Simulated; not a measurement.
# Rapidly quenched Fe28Mg34Si38 (at. %) (92 atoms): cheaper and dearer calculations compared

One fixed geometry of rapidly quenched Fe28Mg34Si38 (at. %) (92 atoms) is solved on a ladder of settings. A setting counts as converged where the r.m.s. difference of forces stays under 1 % of the r.m.s. force.

Calculated with an electronic-structure code; Kohn-Sham DFT, PBE, PAW (set soft_2), plane waves.

**1. Starting point**

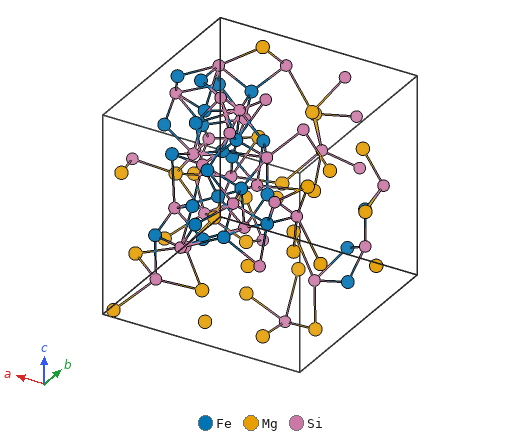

The cell as given, from a free direction (iron blue, magnesium orange, silicon pink). Bonds to atoms that aren't drawn are left out.

The cell holds 92 atoms: 26 Fe, 31 Mg and 35 Si. Its edges and angles: a = 12.311 Å, b = 12.311 Å, c = 12.311 Å, α = 90.0°, β = 90.0°, γ = 90.0°. 92 atoms (26 Fe, 31 Mg, 35 Si) placed at random at 2.94 g/cm³, melted at 2000 K for 10 ps at fixed volume with the MEAM Al-Si-Mg-Cu-Fe potential (Jelinek et al., Phys. Rev. B 85, 245102 (2012)). Quenched from 2000 K to 300 K at 100 K/ps and zero pressure, held 5 ps.

What the set-up can't give: The quench rate of 100 K/ps is orders of magnitude faster than experiment, which tends to freeze in extra defects. The network of bonds at the start is that of the classical potential that made the cell, and needn't be the one that DFT or experiment would give. Sampling is at Γ alone, for a cell whose shortest periodic width is 12 Å.

**2. Plane-wave single point**

This run is the reference for what follows, at a cutoff of 420 eV.

input.yaml

```yaml
crystal:
  lattice:
    - [12.31089, 0.0, 0.0]
    - [0.0, 12.31089, 0.0]
    - [0.0, 0.0, 12.31089]
  atoms:
    - { symbol: Fe, position: [0.54848, 0.64459, 0.41783], spin: 2.2 }
    - { symbol: Fe, position: [0.95385, 0.36733, 0.23051], spin: 2.2 }
    - { symbol: Fe, position: [0.94532, 0.49738, 0.57671], spin: 2.2 }
    - { symbol: Fe, position: [0.04568, 0.48306, 0.37565], spin: 2.2 }
    - { symbol: Fe, position: [0.72368, 0.51791, 0.41899], spin: 2.2 }
    - { symbol: Fe, position: [0.72818, 0.3917, 0.8376], spin: 2.2 }
    - { symbol: Fe, position: [0.72233, 0.71268, 0.36373], spin: 2.2 }
    - { symbol: Fe, position: [0.9487, 0.74932, 0.82204], spin: 2.2 }
    - { symbol: Fe, position: [0.7601, 0.62728, 0.14984], spin: 2.2 }
    - { symbol: Fe, position: [0.06556, 0.66614, 0.47358], spin: 2.2 }
    - { symbol: Fe, position: [0.88536, 0.57048, 0.29754], spin: 2.2 }
    - { symbol: Fe, position: [0.75763, 0.44405, 0.23], spin: 2.2 }
    - { symbol: Fe, position: [0.57531, 0.65462, 0.67326], spin: 2.2 }
    - { symbol: Fe, position: [0.6156, 0.45623, 0.68065], spin: 2.2 }
    - { symbol: Fe, position: [0.0709, 0.52868, 0.17423], spin: 2.2 }
    - { symbol: Fe, position: [0.79663, 0.79584, 0.54471], spin: 2.2 }
    - { symbol: Fe, position: [0.94081, 0.6916, 0.63932], spin: 2.2 }
    - { symbol: Fe, position: [0.9674, 0.58083, 0.92063], spin: 2.2 }
    - { symbol: Fe, position: [0.62472, 0.77034, 0.18708], spin: 2.2 }
    - { symbol: Fe, position: [0.94864, 0.69953, 0.12251], spin: 2.2 }
    - { symbol: Fe, position: [0.74596, 0.59202, 0.60327], spin: 2.2 }
    - { symbol: Fe, position: [0.72751, 0.53182, 0.97389], spin: 2.2 }
    - { symbol: Fe, position: [0.82791, 0.57822, 0.78861], spin: 2.2 }
    - { symbol: Fe, position: [0.93397, 0.7792, 0.36056], spin: 2.2 }
    - { symbol: Fe, position: [0.65934, 0.69456, 0.87762], spin: 2.2 }
    - { symbol: Fe, position: [0.93855, 0.41979, 0.76456], spin: 2.2 }
    - { symbol: Mg, position: [0.33399, 0.09859, 0.73326] }
    - { symbol: Mg, position: [0.89355, 0.09941, 0.28722] }
    - { symbol: Mg, position: [0.25742, 0.38046, 0.44489] }
    - { symbol: Mg, position: [0.74016, 0.18465, 0.69195] }
    - { symbol: Mg, position: [0.08296, 0.27309, 0.05874] }
    - { symbol: Mg, position: [0.1566, 0.80037, 0.68547] }
    - { symbol: Mg, position: [0.52437, 0.94723, 0.31627] }
    - { symbol: Mg, position: [0.20252, 0.89879, 0.30736] }
    - { symbol: Mg, position: [0.41272, 0.34268, 0.89246] }
    - { symbol: Mg, position: [0.3411, 0.74911, 0.07773] }
    - { symbol: Mg, position: [0.37698, 0.73899, 0.83464] }
    - { symbol: Mg, position: [0.29962, 0.3536, 0.68799] }
    - { symbol: Mg, position: [0.21557, 0.49213, 0.99416] }
    - { symbol: Mg, position: [0.09761, 0.15287, 0.41503] }
    - { symbol: Mg, position: [0.59902, 0.27656, 0.4671] }
    - { symbol: Mg, position: [0.73855, 0.92277, 0.9662] }
    - { symbol: Mg, position: [0.9932, 0.14727, 0.64028] }
    - { symbol: Mg, position: [0.66806, 0.28885, 0.0761] }
    - { symbol: Mg, position: [0.35508, 0.13907, 0.48345] }
    - { symbol: Mg, position: [0.28603, 0.16526, 0.01693] }
    - { symbol: Mg, position: [0.55355, 0.02965, 0.8217] }
    - { symbol: Mg, position: [0.28838, 0.60514, 0.53054] }
    - { symbol: Mg, position: [0.35155, 0.53712, 0.24106] }
    - { symbol: Mg, position: [0.69125, 0.00872, 0.46605] }
    - { symbol: Mg, position: [0.124, 0.01195, 0.83405] }
    - { symbol: Mg, position: [0.12974, 0.86888, 0.07197] }
    - { symbol: Mg, position: [0.51302, 0.05425, 0.07761] }
    - { symbol: Mg, position: [0.45224, 0.31623, 0.24722] }
    - { symbol: Mg, position: [0.33651, 0.11032, 0.24375] }
    - { symbol: Mg, position: [0.95629, 0.01813, 0.02467] }
    - { symbol: Mg, position: [0.35572, 0.8534, 0.49119] }
    - { symbol: Si, position: [0.87113, 0.394, 0.37788] }
    - { symbol: Si, position: [0.03296, 0.56617, 0.73923] }
    - { symbol: Si, position: [0.62078, 0.56936, 0.26706] }
    - { symbol: Si, position: [0.45638, 0.73978, 0.28824] }
    - { symbol: Si, position: [0.73145, 0.93636, 0.6978] }
    - { symbol: Si, position: [0.13897, 0.35862, 0.24546] }
    - { symbol: Si, position: [0.12364, 0.69128, 0.9099] }
    - { symbol: Si, position: [0.82516, 0.69455, 0.96012] }
    - { symbol: Si, position: [0.19535, 0.01316, 0.59987] }
    - { symbol: Si, position: [0.8783, 0.6437, 0.47155] }
    - { symbol: Si, position: [0.81555, 0.79927, 0.21839] }
    - { symbol: Si, position: [0.73767, 0.26195, 0.28716] }
    - { symbol: Si, position: [0.70342, 0.96482, 0.17737] }
    - { symbol: Si, position: [0.06015, 0.65858, 0.29241] }
    - { symbol: Si, position: [0.57392, 0.62044, 0.06185] }
    - { symbol: Si, position: [0.75469, 0.75315, 0.72711] }
    - { symbol: Si, position: [0.53668, 0.08865, 0.59779] }
    - { symbol: Si, position: [0.51798, 0.28536, 0.6932] }
    - { symbol: Si, position: [0.86754, 0.22963, 0.10147] }
    - { symbol: Si, position: [0.59452, 0.53142, 0.83934] }
    - { symbol: Si, position: [0.79236, 0.42098, 0.65975] }
    [... 8 atom lines left out ...]
    - { symbol: Si, position: [0.50833, 0.88335, 0.63816] }
    - { symbol: Si, position: [0.33014, 0.93898, 0.92546] }
    - { symbol: Si, position: [0.54831, 0.804, 0.98727] }
    - { symbol: Si, position: [0.52128, 0.51067, 0.53607] }
    - { symbol: Si, position: [0.87194, 0.03684, 0.79964] }
    - { symbol: Si, position: [0.22623, 0.56725, 0.77088] }
magnetization:
  spin_polarized: true
kpoints:
  mp_grid: { grid: [1, 1, 1] }
hamiltonian:
  xc: pbe
scf:
  occupations: { method: fermi_dirac, width: 0.025 }
output:
  forces: true
  stress: true
  populations: true
  dos:
    method: { smearing: { sigma: 0.15 } }
    de: 0.1
    projected: { site_lists: { Fe: [Fe], Mg: [Mg], Si: [Si] } }
  eigenvalues: true
  write_density: true
  write_potential: true
  volumetric_format: npy
```

Started as:

```
$ dft run input.yaml --threads 4 --pin off --max-ram 8192MiB --backend cpu --events-out ev --progress --plain --runs-dir out
```

Numbers of over 12 decimals in the logs are rounded to 6 here.

Output:

```text
Engine: dft, aarch64-unknown-linux-gnu
Pseudopotentials: kind: paw
Pseudopotential: Fe, paw, valence charge 16, recommended cutoff 420 eV (normal), Fe.paw
Pseudopotential: Mg, paw, valence charge 10, recommended cutoff 420 eV (normal), Mg.paw
Pseudopotential: Si, paw, valence charge 4, recommended cutoff 420 eV (normal), Si.paw
[... 5 lines on functional and potentials left out ...]
Crystal: 92 atoms, lattice volume = 1865.814 Å³
Basis set: ecut = 420 eV, 36377 PW (Γ), exchange–correlation on 180×180×180 points (8 copies of the dense FFT grid, shifted against one another)
Bands: 554, of which v1, the nominal top of the filled ones, is band 433 counted from 1 (432 counted from 0)
Symmetry: 1 space group operations
Space group: P1 (ITA 1), of the structure as read, at distance tolerance 1.2e-4 Å
Magnetic group: BNS 1.1 (UNI 1), of the structure as read, at distance tolerance 1.2e-4 Å
k-points: 1
[... 7 lines on functional and potentials left out ...]
Initial density: superposition of atomic densities (chi_scale 0.1, normalization cell)
Starting moments: Σ|m| = 57.2 μB on 26 of 92 sites
Initial wavefunctions: pseudopotential atomic-orbital guess
Functional: x = pbe(κ = 0.804, μ = 0.219515), c = pbe(β = 0.066725)
SCF iter   1: F=—  HF=-198470.577772 eV  |F-HF|=—  |Δ(HF+E_count)|=         —  Δρ=1.47e-1 (↑3.13e-2 ↓1.47e-1)  dr2=2.77e3  dr2_m=6.61e1  M=16.362 μB ∫|m|=21.956 μB  β_m=0.30  ethr=3.10e-3  ⟨swp⟩=6.0  Hψ=4243  notcnv=0  defer=29
preconditioner: auto → Kerker (q_TF=auto, 2.401 Å⁻¹)  [metal: Δε(μ)=0.014 eV  Ē_g=6.622 eV  σ=0.025 eV  W_gap=0.14  n_scr=460 (ndim 8)  ℏωp=17.4 eV  f_vac=0.011  D(μ)=56.61/eV (n_scr^D=436)]
spin=Collinear: Kerker preconditioning applied to the charge; magnetization (m = ρ↑ − ρ↓) channel mixes plain (no charge-response kernel on spin).
SCF iter   2: F=—  HF=-198435.647462 eV  |F-HF|=—  |Δ(HF+E_count)|=    3.49e1  Δρ=1.04e-1 (↑1.04e-1 ↓8.26e-2)  dr2=5.31e2  dr2_m=5.25e0  M=37.956 μB ∫|m|=42.188 μB  β_m=0.30  ethr=3.10e-3  ⟨swp⟩=4.0  Hψ=2515  notcnv=0  defer=179
spin-set hold released at iteration 2 (site moments show no strong build): the magnetisation degrees of freedom join the quasi-Newton model from the next iteration; the mixer history was kept
SCF iter   3: F=—  HF=-198393.971015 eV  |F-HF|=—  |Δ(HF+E_count)|=    4.17e1  Δρ=5.17e-2 (↑2.51e-2 ↓5.17e-2)  dr2=6.93e2  dr2_m=6.89e0  M=28.762 μB ∫|m|=35.052 μB  β_m=0.30  ethr=3.10e-3  ⟨swp⟩=3.0  Hψ=2290  notcnv=0  defer=159
SCF iter   4: F=—  HF=-198396.732082 eV  |F-HF|=—  |Δ(HF+E_count)|=    2.76e0  Δρ=1.02e-1 (↑8.53e-2 ↓1.02e-1)  dr2=9.89e2  dr2_m=1.12e1  M=24.828 μB ∫|m|=29.914 μB  β_m=0.21  ethr=3.10e-3  ⟨swp⟩=3.0  Hψ=2266  notcnv=0  defer=171
SCF iter   5: F=—  HF=-198365.143083 eV  |F-HF|=—  |Δ(HF+E_count)|=    3.16e1  Δρ=3.62e-2 (↑1.99e-2 ↓3.62e-2)  dr2=9.59e1  dr2_m=3.57e0  M=33.632 μB ∫|m|=39.467 μB  β_m=0.20  ethr=3.10e-3  ⟨swp⟩=4.0  Hψ=3248  notcnv=0  defer=166
SCF iter   6: F=—  HF=-198362.991198 eV  |F-HF|=—  |Δ(HF+E_count)|=    2.15e0  Δρ=3.01e-2 (↑2.27e-2 ↓3.01e-2)  dr2=6.20e1  dr2_m=3.43e0  M=34.325 μB ∫|m|=40.162 μB  β_m=0.17  ethr=3.10e-3  ⟨swp⟩=3.5  Hψ=1332  notcnv=0  defer=166
SCF iter   7: F=—  HF=-198361.131819 eV  |F-HF|=—  |Δ(HF+E_count)|=    1.86e0  Δρ=1.70e-2 (↑1.44e-2 ↓1.70e-2)  dr2=1.31e1  dr2_m=3.34e0  M=35.471 μB ∫|m|=41.605 μB  β_m=0.21  ethr=3.10e-3  ⟨swp⟩=2.0  Hψ=1282  notcnv=0  defer=166
SCF iter   8: F=—  HF=-198361.499584 eV  |F-HF|=—  |Δ(HF+E_count)|=   3.68e-1  Δρ=2.26e-2 (↑1.58e-2 ↓2.26e-2)  dr2=2.48e1  dr2_m=2.82e0  M=37.826 μB ∫|m|=43.860 μB  β_m=0.02  ethr=1.52e-3  ⟨swp⟩=3.5  Hψ=1300  notcnv=0  defer=166
SCF iter   9: F=—  HF=-198360.937710 eV  |F-HF|=—  |Δ(HF+E_count)|=   5.62e-1  Δρ=1.38e-2 (↑1.22e-2 ↓1.38e-2)  dr2=4.67e0  dr2_m=2.41e0  M=38.695 μB ∫|m|=44.828 μB  β_m=0.15  ethr=1.52e-3  ⟨swp⟩=2.0  Hψ=1173  notcnv=0  defer=166
SCF iter  10: F=—  HF=-198361.437970 eV  |F-HF|=—  |Δ(HF+E_count)|=   5.00e-1  Δρ=1.18e-2 (↑7.64e-3 ↓1.18e-2)  dr2=5.41e0  dr2_m=9.44e-1  M=42.293 μB ∫|m|=48.889 μB  β_m=0.15  ethr=5.39e-4  ⟨swp⟩=5.0  Hψ=1344  notcnv=0  defer=166
[...]
SCF iter  45: F=—  HF=-198361.696185 eV  |F-HF|=—  |Δ(HF+E_count)|=   6.80e-8  Δρ=1.18e-5 (↑9.12e-6 ↓1.18e-5)  dr2=8.19e-6  dr2_m=4.86e-7  M=47.021 μB ∫|m|=55.104 μB  β_m=0.27  ethr=5.76e-10  ⟨swp⟩=2.0  Hψ=1374  notcnv=0  defer=163
SCF iter  46: F=—  HF=-198361.696185 eV  |F-HF|=—  |Δ(HF+E_count)|=   1.01e-7  Δρ=9.16e-6 (↑4.56e-6 ↓9.16e-6)  dr2=2.96e-6  dr2_m=3.96e-7  M=47.021 μB ∫|m|=55.103 μB  β_m=0.29  ethr=5.76e-10  ⟨swp⟩=2.0  Hψ=1171  notcnv=0  defer=163
SCF iter  47: F=—  HF=-198361.696185 eV  |F-HF|=—  |Δ(HF+E_count)|=   5.30e-9  Δρ=8.95e-6 (↑4.13e-6 ↓8.95e-6)  dr2=3.17e-6  dr2_m=3.03e-7  M=47.020 μB ∫|m|=55.103 μB  β_m=0.28  ethr=3.41e-10  ⟨swp⟩=2.0  Hψ=1160  notcnv=0  defer=163
SCF iter  48: F=—  HF=-198361.696185 eV  |F-HF|=—  |Δ(HF+E_count)|=   3.17e-9  Δρ=8.07e-6 (↑3.34e-6 ↓8.07e-6)  dr2=2.66e-6  dr2_m=2.07e-7  M=47.019 μB ∫|m|=55.102 μB  β_m=0.25  ethr=3.41e-10  ⟨swp⟩=2.0  Hψ=1165  notcnv=0  defer=163
SCF iter  49: F=—  HF=-198361.696185 eV  |F-HF|=—  |Δ(HF+E_count)|=   1.45e-8  Δρ=5.05e-6 (↑3.60e-6 ↓5.05e-6)  dr2=1.30e-6  dr2_m=9.35e-8  M=47.019 μB ∫|m|=55.102 μB  β_m=0.24  ethr=3.07e-10  ⟨swp⟩=2.0  Hψ=1106  notcnv=0  defer=163
SCF iter  50: F=—  HF=-198361.696185 eV  |F-HF|=—  |Δ(HF+E_count)|=   2.12e-9  Δρ=5.12e-6 (↑2.06e-6 ↓5.12e-6)  dr2=9.25e-7  dr2_m=1.12e-7  M=47.019 μB ∫|m|=55.102 μB  β_m=0.25  ethr=1.51e-10  ⟨swp⟩=2.0  Hψ=1149  notcnv=0  defer=163
SCF iter  51: F=—  HF=-198361.696185 eV  |F-HF|=—  |Δ(HF+E_count)|=   4.10e-8  Δρ=3.26e-6 (↑1.94e-6 ↓3.26e-6)  dr2=3.84e-7  dr2_m=5.60e-8  M=47.019 μB ∫|m|=55.101 μB  β_m=0.34  ethr=1.07e-10  ⟨swp⟩=2.0  Hψ=1140  notcnv=0  defer=163
SCF iter  52: F=—  HF=-198361.696185 eV  |F-HF|=—  |Δ(HF+E_count)|=   1.13e-7  Δρ=7.32e-6 (↑3.21e-6 ↓7.32e-6)  dr2=2.46e-6  dr2_m=9.90e-8  M=47.019 μB ∫|m|=55.101 μB  β_m=0.24  ethr=4.43e-11  ⟨swp⟩=2.0  Hψ=1470  notcnv=0  defer=163  recentre
SCF iter  53: F=—  HF=-198361.696185 eV  |F-HF|=—  |Δ(HF+E_count)|=   8.58e-8  Δρ=1.68e-6 (↑1.39e-6 ↓1.68e-6)  dr2=1.41e-7  dr2_m=1.37e-8  M=47.019 μB ∫|m|=55.101 μB  β_m=0.24  ethr=4.43e-11  ⟨swp⟩=2.0  Hψ=1454  notcnv=0  defer=163
SCF iter  54: F=-198361.696185 eV  HF=-198361.696185 eV  |F-HF|=7.26e-8  |Δ(HF+E_count)|=   1.17e-8  Δρ=1.52e-6 (↑6.94e-7 ↓1.52e-6)  dr2=8.77e-8  dr2_m=1.10e-8  M=47.019 μB ∫|m|=55.102 μB  ethr=1.15e-11  ⟨swp⟩=16.0  Hψ=7513  notcnv=0
SCF 1 converged in 54 iterations: F = -198361.696185 eV  dr2 = 8.77e-8
  greatest PAW one-centre occupation: 1.002 electrons in one spin orbital (limit 2), on the Fe atom at site 25 (counted from 0), in its partial waves of l = 1
SCF converged after 54 iterations
Magnetization: 47.0189 μB (456.5094 up, 409.4906 down)
Absolute magnetization: 55.1290 μB (∫|ρ↑−ρ↓|, with the PAW one-centre terms)
Spin contamination: 3.0015 ħ² per cell (⟨S²⟩ above its minimum at these occupations)
Per-site moments (μB) at R_I (Å): [(0.792648, 0.880368), (1.223357, 0.868837), (2.352772, 0.965258), (2.321479, 0.989222), (2.264734, 0.967778), [...]
Free energy (F): -198361.696185 eV
Harris-Foulkes:  -198361.696185 eV  (|F-HF|=7.26e-8)
Internal energy: -198361.573594 eV  (E = F + TS)
E sigma→0 (E₀):  -198361.634889 eV
Entropy (-TS):   -0.122590 eV (-1.333 meV/atom)
Fermi energy:    7.215649 eV
--- Per-component energies (eV) ---
  E_band       = -20643.661487
  E_kinetic    = 12853.428717
  E_local      = -209492.385615  (includes V_loc(G=0)·N_el)
  E_nonlocal   = 9555.945005
  E_hartree    = 90954.927836
  E_xc         = -5855.433398
  E_vxc        = -6688.728891  (∫ρ·V_xc dr)
  E_paw        = -62556.478740  (= ΣΔE_a)
  E_vpaw       = -8781.844282  (= ΣTr[D̂ρ^β])
  E_aug_tail   = 0.022331  (compensation charges beyond the density's cutoff)
  E_ewald      = -33821.599729
  E_smearing   = -0.122590  (= −TS)
  E_closure    = 0.000000  (closes the sum)
  Σ components = -198361.696185   (vs F -198361.696185, Δ=0.00e0)
--- Forces (eV/Å), atoms counted from 1 ---
  atom   1  Fe    -1.55221928    -0.89280310    -0.41611524
  atom   2  Fe     0.16814161    -1.72787215    -1.27001547
  atom   3  Fe    -0.39156875    -0.15655417    -0.50009159
  atom   4  Fe     0.58309759     0.01796000     0.36669465
  atom   5  Fe     0.07767381    -0.77154286     0.76782994
  atom   6  Fe    -0.68391322    -0.87102029    -0.06463740
  atom   7  Fe     0.47436713    -0.01839104     0.02609630
  atom   8  Fe     0.88621282     0.29267513    -0.02046125
  atom   9  Fe    -0.15964993     0.58216553    -0.72847610
  atom  10  Fe     0.70795575     0.04793984     0.92699880
  atom  11  Fe     0.47061256     0.68154061     0.25072914
  atom  12  Fe    -0.77717246    -0.32818242    -0.39339723
  atom  13  Fe    -0.09472576    -0.39027347     0.85513912
  atom  14  Fe    -0.65987315    -1.27507413    -0.97638807
[...]
atom  91  Si     0.48974615    -0.35964509    -0.20533167
  atom  92  Si     0.42216220     0.08427514    -0.07052559
  max |Σ_I F_I| component: 1.79e-5 eV/Å
--- Stress (GPa, compression-positive) ---
       -2.553688      -0.467741       0.683823
       -0.467741      -3.722515      -0.227555
        0.683823      -0.227555      -3.256039
  P = ⅓ Tr σ = -3.1774 GPa (-31.774 kbar)
--- Band table (eV) ---
  k-point 0 ↑: bands = ["-81.2723", "-81.1665", "-81.1612", "-81.1289", [... 538 levels ...], "11.1941", "11.2225", "11.2669", "11.3091", "11.3703", "11.4047", "11.4412", "11.4938", "11.5381", "11.5497", "11.6318", "11.6583"]
  k-point 0 ↓: bands = ["-78.9176", "-78.8022", "-78.7681", "-78.7518", [... 538 levels ...], "11.4292", "11.4642", "11.4830", "11.5231", "11.5464", "11.6068", "11.6334", "11.6893", "11.7321", "11.7661", "11.8349", "11.8758"]
--- Löwdin populations: 92 sites ---
  site symbol       q [e]    m [muB]
     0     Fe     15.8265     0.8636
     1     Fe     15.7482     1.3371
     2     Fe     15.5518     2.4535
[...]
91     Si      5.0096    -0.0283
  spilling = 0.016475 (of n_electrons = 866.000000)
```

The job ended after 3.9 min (4 threads of Arm Neoverse V2, shared host; peak memory 5 GiB).

The column dr2 measures how far the density is from self-consistency, as an energy; F and HF (Harris–Foulkes) agree once it is small.

The program notes that the stability of the SCF solution was not settled.

The run gave:

| Property | Result |
| --- | --- |
| free energy | -198361.6962 eV |
| free energy per atom | -2156.1054 eV/atom |
| SCF cycles | 54 |
| pressure | -3.177 GPa |
| r.m.s. force component | 0.5467 eV/Å |
| longest force | 2.671 eV/Å |
| Fermi energy | 7.216 eV |
| levels partly filled by over 2 per cent | 12 |
| total moment | 47.02 μB |
| absolute moment | 55.13 μB |
| spilling of the projection | 0.01648 |

The r.m.s. force component of 0.55 eV/Å and the pressure of -3.2 GPa set the scale for the differences below.

(Part 1 of 3 ends here.)

[Logs are printed without paths, hosts, clocks, repeated set-up lines and the standing remarks that a program may print on its own settings, such as how far it seeks lower states.]

[Hosts, paths, dates, database ids (printed as entryN), source tags and the programs' standing remarks are cut or masked in the printed files.]
